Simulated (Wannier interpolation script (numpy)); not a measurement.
# The intrinsic spin Hall effect of CaCd

CaCd, cubic, space group Pm3̄m (No. 221), a = 3.809 Å. The run is a PBE calculation with spin–orbit coupling in the unnamed code; Wannier functions (4 × 4 × 4 k-points) carry it to the 84 × 84 × 84 points of the sum, with Fermi occupations at 100 K. Here σ^z_xy means spin along z carried along x by a field along y, in units of (ħ/e) S/cm; papers that use ħ/2e print twice the number. In this cubic crystal one number holds for every such set of perpendicular axes, up to the sign.

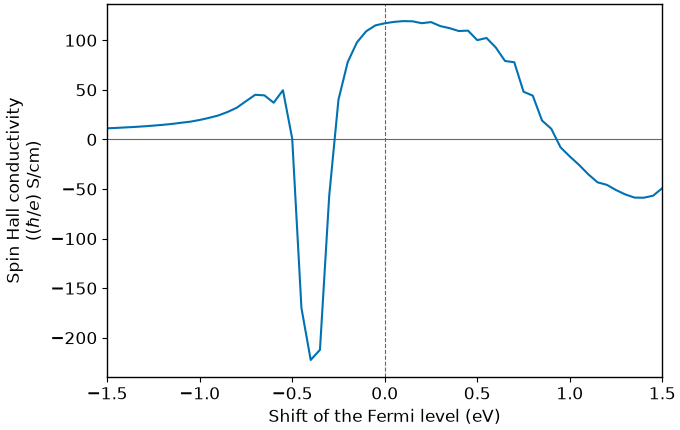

**How large is the spin Hall conductivity at the Fermi level?** 117 (ħ/e) S/cm.

**Does the sign change within the plot, and where?** Yes, at about −0.50, −0.25 and +0.95 eV.

**Would a small change of filling matter?** Not much: within ±0.1 eV the value runs from 109 to 119 (ħ/e) S/cm.

Quantum ESPRESSO, with its own potentials, gives 111 (ħ/e) S/cm for the same cell. Small kinks in the curve can come from the finite mesh. The bands are held fixed while the Fermi level moves. This is the intrinsic part alone; skew scattering and side jump are left out. The structure is taken as given: this run doesn't tell whether it is the form that the compound takes at room conditions.

Cost of the run (Wannier interpolation script, sums over meshes up to 84×84×84, PBE, spin-orbit, CaCd, 2 atoms, k-mesh 4×4×4, cutoff 420 eV): 59 s of wall time on 2 threads of Arm Neoverse V2, shared host. The earlier runs whose files it reads are not counted.
